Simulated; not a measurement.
**Bi2Se3 (Guanajuatite): the gap up the ladder of methods**

Which level of theory is worth its cost for the gap of Bi2Se3 (Guanajuatite)?

Main program and level: unnamed code; density functionals, hybrids and G0W0, plane waves, PAW.

## Step 1: The structure

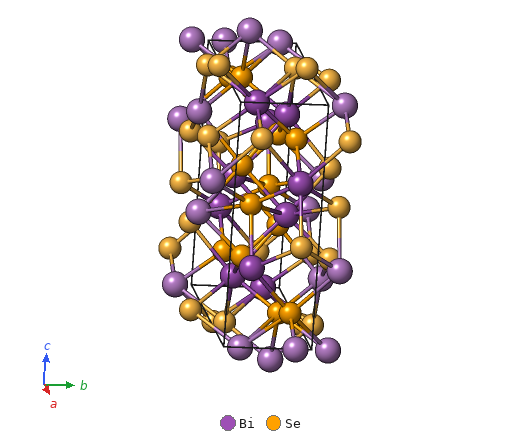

Start, viewed slightly off an axis; bismuth purple, selenium orange. Some periodic images of atoms are drawn too.

Geometry: measured cell, ions relaxed with r2SCAN. This is not the form that Bi2Se3 usually takes at ambient conditions. The runs that relaxed it are not among those shown. Spin-orbit coupling is left out unless a step names it. The default PAW set here is soft_2. Its files were made with PBE.

## Step 2: r2SCAN on the 2×6×2 mesh

Levels along a band path, at the cheap level, show where the edges lie and whether the meshes to come will hold them.

This step: DFT, r2SCAN, plane waves, PAW.

input.yaml reads:

```yaml
crystal:
  lattice:
    - [11.83, 0.0, 0.0]
    - [0.0, 4.09, 0.0]
    - [0.0, 0.0, 11.62]
  atoms:
    - { symbol: Bi, position: [0.5142425949, 0.25, 0.1715036437] }
    - { symbol: Bi, position: [0.9857574051, 0.75, 0.6715036437] }
    - { symbol: Bi, position: [0.0142425949, 0.25, 0.3284963563] }
    - { symbol: Bi, position: [0.4857574051, 0.75, 0.8284963563] }
    - { symbol: Bi, position: [0.6557159474, 0.75, 0.4614282578] }
    - { symbol: Bi, position: [0.8442840526, 0.25, 0.9614282578] }
    - { symbol: Bi, position: [0.1557159474, 0.75, 0.0385717422] }
    - { symbol: Bi, position: [0.3442840526, 0.25, 0.5385717422] }
    - { symbol: Se, position: [0.6258073908, 0.75, 0.0535723304] }
    - { symbol: Se, position: [0.8741926092, 0.25, 0.5535723304] }
    - { symbol: Se, position: [0.1258073908, 0.75, 0.4464276696] }
    - { symbol: Se, position: [0.3741926092, 0.25, 0.9464276696] }
    - { symbol: Se, position: [0.716869522, 0.25, 0.30268878] }
    - { symbol: Se, position: [0.783130478, 0.75, 0.80268878] }
    - { symbol: Se, position: [0.216869522, 0.25, 0.19731122] }
    - { symbol: Se, position: [0.283130478, 0.75, 0.69731122] }
    - { symbol: Se, position: [0.4454920794, 0.75, 0.3672353527] }
    - { symbol: Se, position: [0.0545079206, 0.25, 0.8672353527] }
    - { symbol: Se, position: [0.9454920794, 0.75, 0.1327646473] }
    - { symbol: Se, position: [0.5545079206, 0.25, 0.6327646473] }
kpoints:
  mp_grid: { grid: [2, 6, 2] }
  band_path:
    path:
      - [[0.0, 0.0, 0.0], [0.5, 0.0, 0.0], [0.5, 0.5, 0.0], [0.0, 0.5, 0.0], [0.0, 0.0, 0.0], [0.0, 0.0, 0.5], [0.5, 0.0, 0.5], [0.5, 0.5, 0.5], [0.0, 0.5, 0.5], [0.0, 0.0, 0.5]]
      - [[0.5, 0.0, 0.0], [0.5, 0.0, 0.5]]
      - [[0.0, 0.5, 0.0], [0.0, 0.5, 0.5]]
      - [[0.5, 0.5, 0.0], [0.5, 0.5, 0.5]]
    npoints: 10
hamiltonian:
  xc: r2scan
scf:
  occupations: { method: fermi_dirac, width: 0.02 }
  n_extra_bands: 10
output:
  eigenvalues: true
```

Command:

```bash
$ dft run input.yaml --threads 16 --pin off --max-ram 82944MiB --backend cuda --events-out ev --progress --plain --runs-dir out --devices 1 --max-vram 78GiB
```

Numbers of over 12 decimals in the logs are rounded to 6 here.

What it wrote:

```text
scf.n_extra_bands = 10 over 156 filled bands (N_el = 312.0): the run solves 166 bands
GPUs: using 1 of 1 available (devices: 1).
Engine: dft, aarch64-unknown-linux-gnu
Pseudopotentials: kind: paw
Pseudopotential: Bi, paw, valence charge 15, recommended cutoff 500 eV (meta_gga), Bi.paw
Pseudopotential: Se, paw, valence charge 16, recommended cutoff 500 eV (meta_gga), Se.paw
Functional definition: r2SCAN
  parameter k0 = 0.174
  parameter k1 = 0.065
  parameter a1 = 4.9479
  exchange = r2scan_x(k0 = k0, k1 = k1, a1 = a1)
  correlation = r2scan_c
[...]
Crystal: 20 atoms, lattice volume = 562.230 Å³
Basis set: ecut = 500 eV, 14299 PW (Γ), exchange–correlation on 360×120×360 points (64 copies of the dense FFT grid, shifted against one another)
Bands: 166, of which v1, the nominal top of the filled ones, is band 156 counted from 1 (155 counted from 0)
Symmetry: 8 space group operations
Space group: Pnma (ITA 62), of the structure as read, at distance tolerance 8.3e-5 Å
k-points: 16 of 24
Non-local potential: Bi, projectors of the file, l = 0: 2, l = 1: 2, l = 2: 2, l = 3: 2
Non-local potential: Se, projectors of the file, l = 0: 2, l = 1: 2, l = 2: 3, l = 3: 1
PAW form: soft (Blöchl's): semilocal exchange-correlation on the pseudo side does not see the compensation charge
PAW frozen core: Bi, regenerated for the run's functional (the file was generated under x = pbe(κ = 0.804, μ = 0.219515), c = pbe(β = 0.066725))
PAW frozen core: Se, regenerated for the run's functional (the file was generated under x = pbe(κ = 0.804, μ = 0.219515), c = pbe(β = 0.066725))
PAW one-centre angular grid: Bi, 590 points (default); XC on 160 Gauss nodes
PAW one-centre angular grid: Se, 590 points (default); XC on 160 Gauss nodes
Initial density: superposition of atomic densities (neutral atoms: chi_scale 0, normalization atom), corrected by the library's trained network
Initial wavefunctions: pseudopotential atomic-orbital guess
[...]
Functional: x = r2scan, c = r2scan; τ floored in thin density (d = 2e-4 eV/Å³)
SCF iter   1: F=—  HF=-165034.089649 eV  |F-HF|=—  |Δ(HF+E_count)|=         —  Δρ=5.00e-3  dr2=2.52e-1  dr2_τ=6.28e-2  ethr=1.77e-3  ⟨swp⟩=6.0  Hψ=10917  notcnv=0
preconditioner: auto → Resta (q_TF=auto, 2.473 Å⁻¹)  ε∞=5.1  [insulator: Δε(μ)=1.383 eV  Ē_g=8.136 eV  σ=0.020 eV  W_gap=1.00  n_scr=150 (ndim 8)  ℏωp=16.6 eV  f_vac=0.034  D(μ)=0.00/eV (n_scr^D=0)  ε∞_Penn≈5.1]
SCF iter   2: F=—  HF=-165034.148592 eV  |F-HF|=—  |Δ(HF+E_count)|=   5.89e-2  Δρ=2.53e-3  dr2=4.87e-2  dr2_τ=1.81e-3  ethr=8.09e-5  ⟨swp⟩=3.1  Hψ=5421  notcnv=0  defer=68
SCF iter   3: F=—  HF=-165034.149456 eV  |F-HF|=—  |Δ(HF+E_count)|=   8.65e-4  Δρ=8.77e-4  dr2=5.09e-3  dr2_τ=1.15e-4  ethr=1.56e-5  ⟨swp⟩=2.0  Hψ=3256  notcnv=0  defer=68
SCF iter   4: F=—  HF=-165034.150757 eV  |F-HF|=—  |Δ(HF+E_count)|=   1.30e-3  Δρ=2.92e-4  dr2=3.69e-4  dr2_τ=8.77e-6  ethr=1.63e-6  ⟨swp⟩=2.0  Hψ=3513  notcnv=0  defer=68
SCF iter   5: F=—  HF=-165034.150314 eV  |F-HF|=—  |Δ(HF+E_count)|=   4.43e-4  Δρ=4.94e-5  dr2=2.58e-5  dr2_τ=3.01e-7  ethr=1.18e-7  ⟨swp⟩=2.0  Hψ=3480  notcnv=0  defer=68
SCF iter   6: F=—  HF=-165034.150978 eV  |F-HF|=—  |Δ(HF+E_count)|=   6.64e-4  Δρ=1.80e-5  dr2=3.16e-6  dr2_τ=9.57e-8  ethr=8.27e-9  ⟨swp⟩=2.0  Hψ=5084  notcnv=0  defer=68
SCF iter   7: F=—  HF=-165034.150977 eV  |F-HF|=—  |Δ(HF+E_count)|=   4.48e-7  Δρ=8.91e-6  dr2=7.63e-7  dr2_τ=3.31e-8  ethr=1.01e-9  ⟨swp⟩=2.0  Hψ=5084  notcnv=0  defer=68
SCF iter   8: F=-165034.150977 eV  HF=-165034.150977 eV  |F-HF|=1.87e-8  |Δ(HF+E_count)|=   1.18e-8  Δρ=2.57e-6  dr2=5.27e-8  dr2_τ=1.24e-9  ethr=3.21e-11  ⟨swp⟩=6.0  Hψ=11131  notcnv=0
SCF 1 converged in 8 iterations: F = -165034.150977 eV  dr2 = 5.27e-8
[...]
NSCF: frozen V_eff on 124 k-points
SCF converged after 8 iterations
Free energy (F): -165034.150977 eV
Harris-Foulkes:  -165034.150977 eV  (|F-HF|=1.87e-8)
Internal energy: -165034.150977 eV  (E = F + TS)
E sigma→0 (E₀):  -165034.150977 eV
Fermi energy:    9.209004 eV
--- Per-component energies (eV) ---
[...]
k-point 2: bands = ["-39.1079", "-39.1079", "-39.1078", "-39.1078", "-39.1024", "-39.1024", "-39.1024", "-39.1024", "-39.1015", "-39.1015", "-39.1015", "-39.1015", "-39.0963", "-39.0963", "-39.0962", "-39.0962", "-39.0854", "-39.0854", "-39.0854", "-39.0854", "-39.0776", "-39.0776", "-39.0776", "-39.0776", "-39.0725", "-39.0725", "-39.0725", "-39.0725", "-39.0677", "-39.0677", "-39.0677", "-39.0677", "-39.0672", "- [...]
  k-point 15: bands = ["-39.1079", "-39.1079", "-39.1079", "-39.1079", "-39.1024", "-39.1024", "-39.1024", "-39.1024", "-39.1014", "-39.1014", "-39.1014", "-39.1014", "-39.0962", "-39.0962", "-39.0962", "-39.0962", "-39.0854", "-39.0854", "-39.0854", "-39.0854", "-39.0776", "-39.0776", "-39.0776", "-39.0776", "-39.0724", "-39.0724", "-39.0724", "-39.0724", "-39.0677", "-39.0677", "-39.0677", "-39.0677", "-39.0672", " [...]
```

Wall time 7.2 s (1 × NVIDIA GB200 (shared by 2 runs) with 16 threads of Arm Neoverse V2, shared host); peak memory 1.9 GiB; 79 s of CPU time.

Reading the cycles: dr2 is the Hartree energy of the density residual (eV), the measure of convergence; HF is the Harris–Foulkes estimate of the energy, which meets the free energy F at convergence.

Numbers from this step:

```
filled bands         : 156
gap                  : 1.299 eV
valence top at       : k = (0.450, 0.000, 0.000)
conduction bottom at : k = (0.000, 0.000, 0.150)
least direct gap     : 1.312 eV
```

The gap is indirect, with the least direct gap 0.013 eV higher.

## Step 3: r2SCAN+SOC on the 2×6×2 mesh

The many-body steps leave out spin-orbit coupling, so its effect is taken from a two-component run, with twice the bands.

This step: DFT, r2SCAN with spin-orbit coupling, plane waves, PAW.

Changes to input.yaml since step 2:

```diff
@@ -30,7 +30,14 @@
     path:
-      - [[0.0, 0.0, 0.0], [0.5, 0.0, 0.0], [0.5, 0.5, 0.0], [0.0, 0.5, 0.0], [0.0, 0.0, 0.0], [0.0, 0.0, 0.5], [0.5, 0.0, 0.5], [0.5, 0.5, 0.5], [0.0, 0.5, 0.5], [0.0, 0.0, 0.5]]
-      - [[0.5, 0.0, 0.0], [0.5, 0.0, 0.5]]
-      - [[0.0, 0.5, 0.0], [0.0, 0.5, 0.5]]
-      - [[0.5, 0.5, 0.0], [0.5, 0.5, 0.5]]
-    npoints: 10
+      - [0.0, 0.0, 0.0]
+      - [0.5, 0.0, 0.0]
+      - [0.5, 0.5, 0.0]
+      - [0.0, 0.5, 0.0]
+      - [0.0, 0.0, 0.5]
+      - [0.5, 0.0, 0.5]
+      - [0.5, 0.5, 0.5]
+      - [0.0, 0.5, 0.5]
+      - [0.45, 0.0, 0.0]
+      - [0.0, 0.0, 0.15]
+      - [0.0, 0.0, 0.2]
+    npoints: 1
 hamiltonian:
@@ -39,3 +46,6 @@
   occupations: { method: fermi_dirac, width: 0.02 }
-  n_extra_bands: 10
+  n_extra_bands: 20
+magnetization:
+  noncollinear: true
+  spin_orbit: true
 output:
```

What it wrote:

```text
[...]
GPUs: using 1 of 1 available (devices: 1).
[...]
non-collinear run that drives no moment, with spin-orbit: no starting moment large enough to seed its density (crystal.atoms[].spin), no starting occupations that ask for one, no magnetisation constraint and no magnetic field, so the semilocal B_xc is pinned to zero
[...]
Crystal: 20 atoms, lattice volume = 562.230 Å³
Basis set: ecut = 500 eV, 14299 PW (Γ), exchange–correlation on 360×120×360 points (64 copies of the dense FFT grid, shifted against one another)
Bands: 332, of which v1, the nominal top of the filled ones, is band 312 counted from 1 (311 counted from 0)
Symmetry: 8 space group operations + 8 with time reversal
[...]
k-points: 16 of 24
Projection manifold: j_resolved (fully-relativistic pseudo-atomic orbitals)
[...]
iter 1 solved again at ethr=1.09e-3 eV; its pass at ethr=3.10e-3 eV (dr2=3.39e0 eV) is discarded
SCF iter   1: F=—  HF=-164723.346540 eV  |F-HF|=—  |Δ(HF+E_count)|=         —  Δρ=2.59e-2  dr2=3.39e0  dr2_τ=9.50e-3  dr2_m=0.00e0 (ungated)  ethr=1.09e-3  |M|=0.00e0 ∫|m|=0.00e0 μB  |m|>n=0.0e0 m-floor=0.0e0 τ_xc=0.0e0  β_m=0.30  ⟨swp⟩=1.2  Hψ=15593  notcnv=0
[...]
spin=Noncollinear: Resta preconditioning applied to the charge; magnetization (m_x, m_y, m_z) channels mix plain (no charge-response kernel on spin).
SCF iter   2: F=—  HF=-164723.387895 eV  |F-HF|=—  |Δ(HF+E_count)|=   4.14e-2  Δρ=1.95e-2  dr2=1.78e0  dr2_τ=5.74e-3  dr2_m=0.00e0 (ungated)  ethr=1.08e-3  |M|=0.00e0 ∫|m|=0.00e0 μB  |m|>n=0.0e0 m-floor=0.0e0 τ_xc=0.0e0  β_m=0.65  ⟨swp⟩=2.0  Hψ=2816  notcnv=0
[...]
SCF iter   4: F=—  HF=-164723.378560 eV  |F-HF|=—  |Δ(HF+E_count)|=   2.46e-2  Δρ=1.10e-3  dr2=1.01e-2  dr2_τ=9.19e-5  dr2_m=0.00e0 (ungated)  ethr=2.41e-5  |M|=0.00e0 ∫|m|=0.00e0 μB  |m|>n=0.0e0 m-floor=0.0e0 τ_xc=0.0e0  β_m=0.73  ⟨swp⟩=2.9  Hψ=5408  notcnv=0
[...]
SCF 1 converged in 10 iterations: F = -164723.378348 eV  dr2 = 2.45e-8
[...]
SCF converged after 10 iterations
[...]
```

Elapsed: 7.7 s, on 1 × NVIDIA GB200 (shared by 2 runs) with 16 threads; peak memory 3.9 GiB; 55 s of CPU time.

This step gave:

```
gap                  : 0.8122 eV
valence top at       : k = (0.450, 0.000, 0.000)
conduction bottom at : k = (0.000, 0.000, 0.200)
least direct gap     : 0.8181 eV
```

The gap stands −0.49 eV against r2SCAN.

## Step 4: HSE06 on the 2×4×2 mesh

HSE06 mixes in a quarter of exact exchange at short range. Exchange couples all pairs of k points, which makes a full band path dear, so levels are read on the mesh and at chosen points.

This step: DFT, HSE06, plane waves, PAW.

Changes to input.yaml since step 3:

```diff
@@ -27,3 +27,3 @@
 kpoints:
-  mp_grid: { grid: [2, 6, 2] }
+  mp_grid: { grid: [2, 4, 2] }
   band_path:
@@ -43,9 +43,6 @@
 hamiltonian:
-  xc: r2scan
+  xc: hse06
 scf:
-  occupations: { method: fermi_dirac, width: 0.02 }
-  n_extra_bands: 20
-magnetization:
-  noncollinear: true
-  spin_orbit: true
+  occupations: { method: fixed }
+  n_extra_bands: 10
 output:
```

What it wrote:

```text
[...]
GPUs: using 1 of 1 available (devices: 1).
[...]
davidson cushion auto → on  (no smearing: the cushion is to keep the highest requested band from converging to the state above it; pin scf.eigensolver.cushion to override)
[...]
Crystal: 20 atoms, lattice volume = 562.230 Å³
Basis set: ecut = 420 eV, 10985 PW (Γ)
Bands: 166, of which v1, the nominal top of the filled ones, is band 156 counted from 1 (155 counted from 0)
Symmetry: 8 space group operations
[...]
k-points: 12 of 16
[...]
Frozen-core exchange: fock
SCF iter   1: F=—  HF=-164855.739301 eV  |F-HF|=—  |Δ(HF+E_count)|=         —  Δρ=4.78e-3  dr2=1.40e-1  ethr=1.66e-7  ⟨swp⟩=8.1  Hψ=11985  notcnv=0
[...]
hybrid outer 1: dexx = +1.007e-1 eV, tail = 7.83e-4 eV
[...]
SCF 3 converged in 5 iterations: F = -164855.736652 eV  dr2 = 8.07e-8
[...]
hybrid outer 2: dexx = +1.801e-5 eV, tail = 5.67e-7 eV, Δε = 3.04e-3 eV (about 1.38e-4 eV left of the loop's levels)
[...]
```

It took 62 s on 1 × NVIDIA GB200 (shared by 2 runs) with 16 threads; peak memory 4.4 GiB.

This step gave:

* gap: 1.543 eV
* valence top at: k = (0.450, 0.000, 0.000)
* conduction bottom at: k = (0.000, 0.000, 0.150)
* least direct gap: 1.549 eV

The gap stands +0.24 eV against r2SCAN.

## Step 5: HSE06+SOC on the 2×4×2 mesh

This step: DFT, HSE06 with spin-orbit coupling, plane waves, PAW.

Changes to input.yaml since step 4:

```diff
@@ -46,3 +46,6 @@
   occupations: { method: fixed }
-  n_extra_bands: 10
+  n_extra_bands: 20
+magnetization:
+  noncollinear: true
+  spin_orbit: true
 output:
```

What it wrote:

```text
[...]
GPUs: using 1 of 1 available (devices: 1).
[...]
Crystal: 20 atoms, lattice volume = 562.230 Å³
Basis set: ecut = 420 eV, 10985 PW (Γ)
Bands: 332, of which v1, the nominal top of the filled ones, is band 312 counted from 1 (311 counted from 0)
Symmetry: 8 space group operations + 8 with time reversal
[...]
k-points: 12 of 16
Projection manifold: j_resolved (fully-relativistic pseudo-atomic orbitals)
[...]
SCF 1 stopped early in 8 iterations: F = -165143.447130 eV  dr2 = 2.25e-5
[...]
Projection manifold: j_resolved (fully-relativistic pseudo-atomic orbitals)
[...]
hybrid outer 1: dexx = +9.816e-2 eV, tail = 7.81e-4 eV
[...]
SCF 3 converged in 6 iterations: F = -164943.783488 eV  dr2 = 6.00e-8
[...]
```

Elapsed: 5.5 min, on 1 × NVIDIA GB200 (shared by 2 runs) with 16 threads; peak memory 14 GiB; 53 min of CPU time.

Numbers from this step:

- gap: 1.018 eV
- valence top at: k = (0.000, 0.000, 0.200)
- conduction bottom at: k = (0.000, 0.000, 0.150)
- least direct gap: 1.018 eV

The gap stands −0.52 eV against HSE06, and the valence top moves to (0.000, 0.000, 0.200).

## Step 6: G0W0@r2SCAN, 2×4×2 mesh, 2829 empty bands, screening to 170 eV, hard PAW files

Now the one-shot GW correction: screening in the RPA, then the self-energy of the levels asked for. This step takes hard PAW files.

This step: G0W0 on r2SCAN, plane waves, PAW.

Changes to input.yaml since step 5:

```diff
@@ -28,25 +28,12 @@
   mp_grid: { grid: [2, 4, 2] }
-  band_path:
-    path:
-      - [0.0, 0.0, 0.0]
-      - [0.5, 0.0, 0.0]
-      - [0.5, 0.5, 0.0]
-      - [0.0, 0.5, 0.0]
-      - [0.0, 0.0, 0.5]
-      - [0.5, 0.0, 0.5]
-      - [0.5, 0.5, 0.5]
-      - [0.0, 0.5, 0.5]
-      - [0.45, 0.0, 0.0]
-      - [0.0, 0.0, 0.15]
-      - [0.0, 0.0, 0.2]
-    npoints: 1
 hamiltonian:
-  xc: hse06
+  xc: r2scan
+  pseudopotentials: { kind: paw, source: dft }
 scf:
   occupations: { method: fixed }
-  n_extra_bands: 20
-magnetization:
-  noncollinear: true
-  spin_orbit: true
-output:
-  eigenvalues: true
+gw:
+  n_empty_bands: 2829
+  ecut_chi: 170.0
+  qp_bands: [v4, c4]
+  qp_kpoints: band_edges
+  screening: { model: contour_deformation }
```

What it wrote:

```text
GPUs: using 1 of 1 available (devices: 1).
[...]
Crystal: 20 atoms, lattice volume = 562.230 Å³
Basis set: ecut = 820 eV, 30015 PW (Γ), exchange–correlation on 576×192×540 points (64 copies of the dense FFT grid, shifted against one another)
Bands: 226, of which v1, the nominal top of the filled ones, is band 188 counted from 1 (187 counted from 0)
Symmetry: 8 space group operations
[...]
k-points: 12 of 16
[...]
5   190     11.4553   -10.0854    -3.3191   -13.3090  0.7792    11.3599    11.3598  root
     5   191     11.8295    -9.8675    -3.4169   -13.2259  0.7758    11.7711    11.7710  root
[...]
11   189     11.7147    -9.7619    -3.4140   -13.0953  0.7785    11.6342    11.6341  root
    11   190     11.7147    -9.7619    -3.4140   -13.0953  0.7785    11.6342    11.6341  root
    11   191     11.7147    -9.7619    -3.4140   -13.0953  0.7785    11.6342    11.6341  root
    11   192     11.7147    -9.7619    -3.4140   -13.0953  0.7785    11.6342    11.6341  root
[key lines of the parts left out:]
SCF converged after 10 iterations
```

Elapsed: 12 min, on 1 × NVIDIA GB200 (shared by 2 runs) with 16 threads; peak memory 36 GiB.

This step gave:

* bands summed: 3017
* RPA ε∞ on this mesh (eigenvalues): 11.01, 14.44, 15.75
* plane waves in the screening matrix: 2813
* G0W0 gap on the mesh: 1.510 eV
* k of the valence top: -0.5, 0, 0
* k of the conduction bottom: 0, 0, 0
* starting gap on the mesh: 1.338 eV
* least direct G0W0 gap on the computed points: 1.617 eV

The gap on the mesh goes from 1.34 eV to 1.51 eV, a correction of +0.17 eV. Between the two edge states, bare exchange in place of the xc potential would open the gap by 4.33 eV, and correlation takes back 4.15 eV. The start differs from the 1.30 eV found before because this mesh misses an edge (the files differ too).

[end of part 1 of 2]

[Paths, hosts, dates, memory and timing lines, banners, echoed tables and standing remarks are left out of the program output.]

[Logs are printed without paths, hosts, clocks, repeated set-up lines and the standing remarks that a program may print on its own settings, such as how far it seeks lower states.]

[Runs of the session that timed out or met a known fault of the program may be left out.]

[Cells called generated may have been cut or substituted from an entry of the Crystallography Open Database or the Materials Project.]

[Hosts, paths, dates, database ids (printed as entryN), source tags and the programs' standing remarks are cut or masked in the printed files.]
